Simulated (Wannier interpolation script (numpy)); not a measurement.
# Anomalous Hall conductivity of FePt from two sets of Wannier functions

Tetraferroplatinum (FePt) in the tetragonal space group P4/mmm, a = 2.724 Å and c = 3.720 Å. One run (PBEsol with spin–orbit coupling in the unnamed code) was turned into two sets of Wannier functions: one by projecting on atomic orbitals, one whose spread was then minimised. The physics shouldn't depend on this choice, so the difference hints at the error of the interpolation and of the sums, which run over 110 × 110 × 88 and 75 × 75 × 60 points. Counted along the magnetisation, which points along the c axis, with Fermi occupations at 300 K.

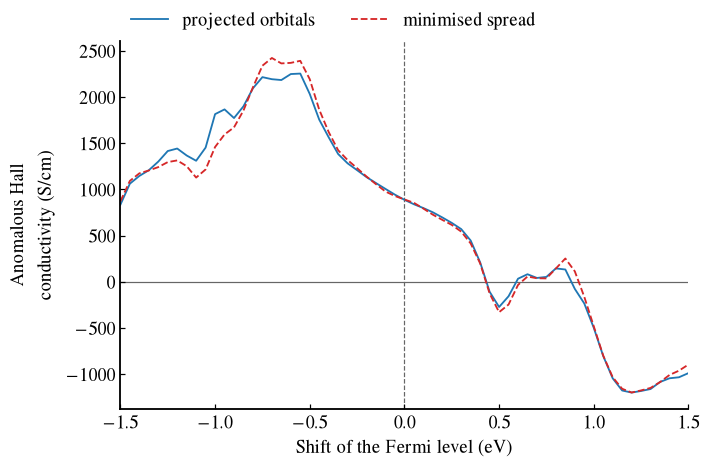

At the Fermi level the anomalous Hall conductivity is 888 with the projected orbitals and 891 S/cm with the minimised spread. Over the range shown the curves lie at most 356 S/cm apart, at −1.00 eV, or 15 % of the largest value. Impurity scattering (skew scattering, side jump) isn't included.

Values given without a source come from calculations.

Wall times of the underlying runs (Wannier interpolation script, PBEsol, spin-orbit, FePt, 2 atoms, k-mesh 5×5×4, cutoff 980 eV), all on 4 threads of Arm Neoverse N1, shared host:

| run | wall time |
| --- | --- |
| sums over meshes up to 110×110×88 | 5 min |
| sums over meshes up to 35×35×28 | 41 s |

Each time is that of one step. Some steps read the files of earlier runs, which need not all be listed here.
